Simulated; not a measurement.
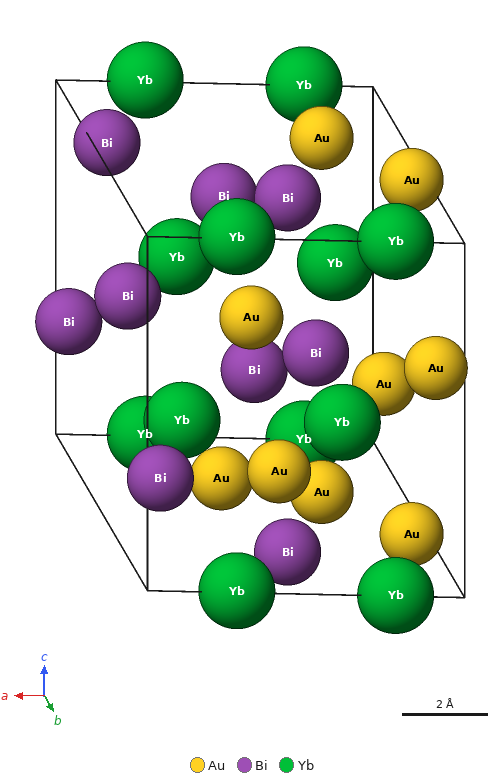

*The input geometry (spheres-only view of the cell of the calculation, seen at an oblique angle). An atom can appear more than once, as a periodic image.*

**Run report: Yb$_{6}$Bi$_{6}$Au$_{7}$, single-point calculation (part 1 of 2)**

The run: single-point calculation of Yb$_{6}$Bi$_{6}$Au$_{7}$ (defect cell, 19 atoms in the cell). Method and program: DFT, PBE, plane waves, PAW, no spin polarisation.

The structure derives from a Materials Project entry.

Input file
```yaml
crystal:
  lattice:
    - [0.0, 0.0, -7.8635918257]
    - [5.0e-09, 8.4042614842, 0.0]
    - [7.2783039429, -4.2021307464, 0.0]
  atoms:
    - { symbol: Au, position: [0.0697495493, 0.3597228324, 0.3194115046] }
    - { symbol: Au, position: [0.0667728918, 0.6526160879, 1.0246320781] }
    - { symbol: Au, position: [0.0812800073, -0.0335159922, 0.6320377677] }
    - { symbol: Au, position: [0.5905189878, 0.3892435505, 0.0553454957] }
    - { symbol: Au, position: [0.5743599902, 0.6603885323, 0.6297459595] }
    - { symbol: Au, position: [0.5748542004, -0.0359075435, 0.3295178545] }
    - { symbol: Bi, position: [0.4619281528, 0.3022376165, 0.3265204574] }
    - { symbol: Bi, position: [0.4605865848, 0.6615858011, 0.9702272523] }
    - { symbol: Bi, position: [0.4767661076, 0.0245917993, 0.692504562] }
    - { symbol: Bi, position: [0.9197164754, 0.2792665381, -0.0516755789] }
    - { symbol: Bi, position: [0.9639186364, 0.6590816602, 0.6819165887] }
    - { symbol: Bi, position: [0.9640776416, 0.0158992299, 0.3255012258] }
    - { symbol: Yb, position: [0.2941101033, 0.6830848513, 0.3492816927] }
    - { symbol: Yb, position: [0.2116521563, -0.0207712441, -0.0072225702] }
    - { symbol: Yb, position: [0.2129786924, 0.3268413541, 0.6442053408] }
    - { symbol: Yb, position: [0.713826155, -0.015646086, -0.0013755937] }
    - { symbol: Yb, position: [0.7146596101, 0.3322873736, 0.6537228102] }
    - { symbol: Yb, position: [0.7974883867, 0.6751233524, 0.3417761431] }
    - { symbol: Au, position: [0.2589863875, 0.3357694694, 0.9997060862] }
  symmetry: { detect: false }
basis:
  ecutwfc: 420
  xc_grid: 2
kpoints:
  mp_grid: { grid: [3, 3, 3], shift: [0.0, 0.0, 0.0] }
hamiltonian:
  xc: pbe
scf:
  occupations: { method: gaussian, width: 0.05 }
output:
  forces: true
  eigenvalues: true
```

Run on 8 threads of AMD EPYC (Zen 3), 32 GiB of memory available, shared host.

Command:
```bash
dft run input.yaml --threads 8 --pin off --max-ram 14336MiB --backend cpu --events-out ev --progress --plain --runs-dir out
```

The program's output
```
Engine: dft, x86_64-unknown-linux-gnu
Pseudopotentials: kind: paw
Pseudopotential: Au, paw, valence charge 19, recommended cutoff 420 eV (normal), Au.paw
Pseudopotential: Bi, paw, valence charge 15, recommended cutoff 420 eV (normal), Bi.paw
Pseudopotential: Yb, paw, valence charge 24, recommended cutoff 420 eV (normal), Yb.paw
Functional definition: PBE
  parameter kappa = 0.804
  parameter beta = 0.06672455060314922
  exchange = pbe_x(kappa = kappa, mu = beta*pi^2/3)
  correlation = pbe_c(beta = beta)
Crystal: 19 atoms, lattice volume = 481.006 Å³
Basis set: ecut = 420 eV, 9417 PW (Γ), exchange–correlation on 108×120×120 points (8 copies of the dense FFT grid, shifted against one another)
Bands: 221, of which v1, the nominal top of the filled ones, is band 184 counted from 1 (183 counted from 0)
Symmetry: 1 space group operations
k-points: 14 of 27 (time reversal used)
Non-local potential: Au, projectors of the file, l = 0: 3, l = 1: 2, l = 2: 2, l = 3: 1
Non-local potential: Bi, projectors of the file, l = 0: 2, l = 1: 2, l = 2: 2, l = 3: 2
Non-local potential: Yb, projectors of the file, l = 0: 3, l = 1: 2, l = 2: 2, l = 3: 3
PAW form: soft (Blöchl's): semilocal exchange-correlation on the pseudo side does not see the compensation charge
PAW one-centre angular grid: Au, 590 points (default); XC on 64 Gauss nodes
PAW one-centre angular grid: Bi, 590 points (default); XC on 64 Gauss nodes
PAW one-centre angular grid: Yb, 590 points (default); XC on 64 Gauss nodes
Initial density: superposition of atomic densities (neutral atoms: chi_scale 0, normalization atom), corrected by the library's trained network
Initial wavefunctions: pseudopotential atomic-orbital guess
Functional: x = pbe(κ = 0.804, μ = 0.2195149727645171), c = pbe(β = 0.06672455060314922)
SCF iter   1: F=—  HF=-249204.947961 eV  |F-HF|=—  |Δ(HF+E_count)|=         —  Δρ=9.79e-3  dr2=4.75e-1  ethr=1.77e-3  ⟨swp⟩=5.8  Hψ=13014  notcnv=0  defer=128
preconditioner: auto → LDOS  [metal: Δε(μ)=0.014 eV  Ē_g=12.625 eV  σ=0.050 eV  W_gap=0.16  n_scr=150 (ndim 8)  ℏωp=29.3 eV  f_vac=0.016  D(μ)=13.58/eV (n_scr^D=82)  β→1.0]
SCF iter   2: F=—  HF=-249205.010460 eV  |F-HF|=—  |Δ(HF+E_count)|=   6.25e-2  Δρ=2.00e-2  dr2=1.69e0  ethr=1.29e-4  ⟨swp⟩=3.0  Hψ=6113  notcnv=0  defer=433
SCF iter   3: F=—  HF=-249204.965982 eV  |F-HF|=—  |Δ(HF+E_count)|=   4.45e-2  Δρ=1.20e-2  dr2=6.29e-1  ethr=1.29e-4  ⟨swp⟩=3.0  Hψ=5504  notcnv=0  defer=433
SCF iter   4: F=—  HF=-249204.900506 eV  |F-HF|=—  |Δ(HF+E_count)|=   6.55e-2  Δρ=6.13e-3  dr2=1.75e-1  ethr=1.29e-4  ⟨swp⟩=2.0  Hψ=4721  notcnv=0  defer=365
SCF iter   5: F=—  HF=-249204.886190 eV  |F-HF|=—  |Δ(HF+E_count)|=   1.43e-2  Δρ=3.06e-3  dr2=4.59e-2  ethr=4.76e-5  ⟨swp⟩=2.0  Hψ=3685  notcnv=0  defer=365
SCF iter   6: F=—  HF=-249204.882929 eV  |F-HF|=—  |Δ(HF+E_count)|=   3.26e-3  Δρ=1.81e-3  dr2=1.80e-2  ethr=1.25e-5  ⟨swp⟩=1.6  Hψ=3425  notcnv=0  defer=365
SCF iter   7: F=—  HF=-249204.881685 eV  |F-HF|=—  |Δ(HF+E_count)|=   1.24e-3  Δρ=3.23e-4  dr2=1.01e-3  ethr=4.89e-6  ⟨swp⟩=2.0  Hψ=4177  notcnv=0  defer=365
SCF iter   8: F=—  HF=-249204.881685 eV  |F-HF|=—  |Δ(HF+E_count)|=   2.65e-7  Δρ=5.92e-4  dr2=1.96e-3  ethr=2.75e-7  ⟨swp⟩=2.0  Hψ=4749  notcnv=0  defer=365
SCF iter   9: F=—  HF=-249204.881654 eV  |F-HF|=—  |Δ(HF+E_count)|=   3.10e-5  Δρ=4.83e-4  dr2=1.33e-3  ethr=2.75e-7  ⟨swp⟩=2.0  Hψ=3955  notcnv=0  defer=365
SCF iter  10: F=—  HF=-249204.881610 eV  |F-HF|=—  |Δ(HF+E_count)|=   4.41e-5  Δρ=2.02e-4  dr2=2.08e-4  ethr=2.75e-7  ⟨swp⟩=2.0  Hψ=3868  notcnv=0  defer=365
SCF iter  11: F=—  HF=-249204.881577 eV  |F-HF|=—  |Δ(HF+E_count)|=   3.29e-5  Δρ=1.55e-4  dr2=1.26e-4  ethr=5.66e-8  ⟨swp⟩=1.5  Hψ=2676  notcnv=0  defer=365
SCF iter  12: F=—  HF=-249204.881578 eV  |F-HF|=—  |Δ(HF+E_count)|=   3.99e-7  Δρ=9.16e-5  dr2=5.07e-5  ethr=3.43e-8  ⟨swp⟩=1.8  Hψ=2765  notcnv=0  defer=365
SCF iter  13: F=—  HF=-249204.881040 eV  |F-HF|=—  |Δ(HF+E_count)|=   5.37e-4  Δρ=3.58e-5  dr2=8.96e-6  ethr=1.38e-8  ⟨swp⟩=1.6  Hψ=2775  notcnv=0  defer=365
SCF iter  14: F=—  HF=-249204.881040 eV  |F-HF|=—  |Δ(HF+E_count)|=   4.35e-7  Δρ=1.31e-5  dr2=1.35e-6  ethr=2.44e-9  ⟨swp⟩=1.9  Hψ=4614  notcnv=0  defer=365
SCF iter  15: F=—  HF=-249204.881040 eV  |F-HF|=—  |Δ(HF+E_count)|=   9.55e-9  Δρ=8.92e-6  dr2=3.44e-7  ethr=3.67e-10  ⟨swp⟩=1.9  Hψ=4679  notcnv=0  defer=365
SCF iter  16: F=—  HF=-249204.881040 eV  |F-HF|=—  |Δ(HF+E_count)|=   2.83e-8  Δρ=4.30e-6  dr2=1.13e-7  ethr=9.38e-11  ⟨swp⟩=2.0  Hψ=3437  notcnv=0  defer=365
SCF iter  17: F=-249204.881040 eV  HF=-249204.881040 eV  |F-HF|=3.64e-8  |Δ(HF+E_count)|=   4.60e-9  Δρ=2.49e-6  dr2=3.60e-8  ethr=2.72e-11  ⟨swp⟩=12.1  Hψ=18983  notcnv=0
SCF 1 converged in 17 iterations: F = -249204.881040 eV  dr2 = 3.60e-8
  greatest PAW one-centre occupation: 1.000 electrons in one spin orbital (limit 2), on the Au atom at site 1 (counted from 0), in its partial waves of l = 0
```

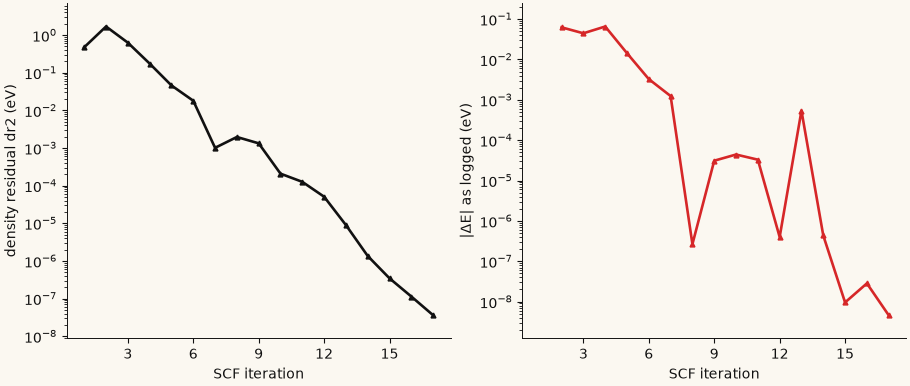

*Convergence of the self-consistent field: density residual dr2 and size of the energy change against the SCF iteration.*

The residual comes down, with one marked jump up, by a factor of about 4, at step 2.

```
SCF converged after 17 iterations
Free energy (F): -249204.881040 eV
Harris-Foulkes:  -249204.881040 eV  (|F-HF|=3.64e-8)
Internal energy: -249204.860797 eV  (E = F + TS)
E sigma→0 (E₀):  -249204.870918 eV
Entropy (-TS):   -0.020243 eV (-1.065 meV/atom)
Fermi energy:    14.715137 eV
--- Per-component energies (eV) ---
  E_band       = -1955.462585
  E_kinetic    = 8202.093210
  E_local      = -60040.223552  (includes V_loc(G=0)·N_el)
  E_nonlocal   = 7161.558858
  E_hartree    = 25148.617121
  E_xc         = -3495.185118
  E_vxc        = -4028.906278  (∫ρ·V_xc dr)
  E_paw        = -176050.402981  (= ΣΔE_a)
  E_vpaw       = -3547.234441  (= ΣTr[D̂ρ^β])
  E_aug_tail   = 0.007274  (compensation charges beyond the density's cutoff)
  E_ewald      = -50131.325609
  E_smearing   = -0.020243  (= −TS)
  E_closure    = -0.000000  (closes the sum)
  Σ components = -249204.881040   (vs F -249204.881040, Δ=0.00e0)
--- Forces (eV/Å), atoms counted from 1 ---
  atom   1  Au    -0.00269477     0.00294046     0.00643876
  atom   2  Au     0.00719534     0.00118867    -0.00009139
  atom   3  Au    -0.00505104    -0.00175460     0.00531295
  atom   4  Au     0.00062083    -0.00146373    -0.01961279
  atom   5  Au     0.00670618     0.00263093    -0.00715751
  atom   6  Au     0.00594767     0.00354321    -0.00530854
  atom   7  Bi     0.00246705    -0.00094732     0.01794910
  atom   8  Bi    -0.00532296     0.00897483     0.01054426
  atom   9  Bi     0.00206854     0.00432426     0.01135736
  atom  10  Bi    -0.01398137    -0.00956889    -0.00404400
  atom  11  Bi    -0.00715123    -0.00277268    -0.01548100
  atom  12  Bi    -0.00521202    -0.00308862    -0.00996404
  atom  13  Yb     0.00878519     0.00307272    -0.00001225
  atom  14  Yb     0.00294066    -0.00372683     0.00190617
  atom  15  Yb    -0.00091376    -0.00114069     0.00243028
  atom  16  Yb     0.00185109     0.00609618    -0.00289187
  atom  17  Yb     0.00489514    -0.00442971    -0.00214653
  atom  18  Yb     0.00035403     0.00411135    -0.00546697
  atom  19  Au    -0.00350311    -0.00798677     0.01623792
  max |Σ_I F_I| component: 2.77e-6 eV/Å
--- Band table (eV; the first three rows and the last of 14) ---
  k-point 0: bands = ["-91.5170", "-91.4490", "-91.2495", "-91.2492", "-91.2475", "-91.1407", "-91.1261", "-43.0723", "-42.9424", "-42.9283", "-42.9144", "-42.8732", "-42.8662", "-42.7158", "-42.7124", "-42.7107", "-42.6978", "-42.6972", "-42.6966", "-42.6380", "-42.6331", "-42.6311", "-42.6046", "-42.5943", "-42.5897", "-42.5805", "-42.5282", "-42.5135", "-36.8840", "-36.8821", "-36.8653", "-36.8640", "-36.7891", "-36.7834", "-9.3831", "-9.3792", "-9.3347", "-9.3305", "-9.2977", "-9.2919",
      "-9.2874", "-9.2844", "-9.2763", "-9.2725", "-9.2696", "-9.2638", "-9.2498", "-9.2251", "-9.2195", "-9.2008", "-9.1891", "-9.1350", "-8.3196", "-8.2810", "-8.2385", "-8.1907", "-8.1841", "-8.1302", "-8.1287", "-8.1148", "-8.1136", "-8.1106", "-8.1049", "-8.0984", "-8.0976", "-8.0872", "-8.0858", "-8.0855", "-8.0827", "-8.0806", "-8.0805", "-8.0757", "-8.0729", "-8.0723", "-8.0691", "-8.0688", "-8.0574", "-8.0552", "-8.0529", "-8.0506",
      "-8.0484", "-8.0438", "2.5705", "3.2941", "3.5093", "3.5595", "3.6023", "3.6306", "8.1739", "8.6359", "8.6848", "8.7812", "9.0141", "9.0229", "9.2064", "9.3015", "9.3468", "9.4187", "9.4898", "9.5252", "9.5656", "9.5949", "9.6345", "9.7380", "9.7760", "9.7866", "9.8779", "9.8947", "9.9617", "10.0043", "10.0179", "10.0366", "10.1131", "10.1392", "10.1464", "10.1617", "10.1733", "10.1983", "10.2312", "10.2740",
      "10.4174", "10.4314", "10.4677", "10.5034", "10.5118", "10.6620", "10.7295", "10.7723", "10.8208", "11.0131", "11.8020", "12.5619", "12.5968", "12.6727", "12.9187", "12.9917", "13.1278", "13.3039", "13.3211", "13.8765", "14.0922", "14.1025", "14.2218", "14.2876", "14.2964", "14.3073", "14.3186", "14.3217", "14.3225", "14.3410", "14.3463", "14.3481", "14.3508", "14.3527", "14.3540", "14.3604", "14.3619", "14.3675", "14.3729", "14.3754",
      "14.3776", "14.3800", "14.3814", "14.3839", "14.3883", "14.3910", "14.3931", "14.3978", "14.4037", "14.4061", "14.4077", "14.4086", "14.4155", "14.4249", "14.4343", "14.4391", "14.4496", "14.4499", "14.4543", "14.4618", "14.4636", "14.6449", "15.0960", "15.1395", "15.2898", "15.5250", "15.6611", "15.7621", "15.7804", "15.9517", "16.1276", "16.2178", "16.6480", "16.7346", "16.7673", "16.8749", "16.9298", "17.0607", "17.3084", "17.4777",
      "17.5986", "17.6376", "17.8545", "17.9279", "18.1600", "18.1900", "18.6427", "18.7066", "18.8248", "18.8591", "19.0177", "19.1532", "19.1794", "19.3018", "19.5356", "19.7913", "20.0522", "20.1925", "20.2869", "20.3943", "20.5989"]
```

The run behind this (19 atoms in its input) needed 34 s of wall time on 8 threads of AMD EPYC 7R43 (Zen 3). The machine was shared, so the time is rough. The program was a development build.
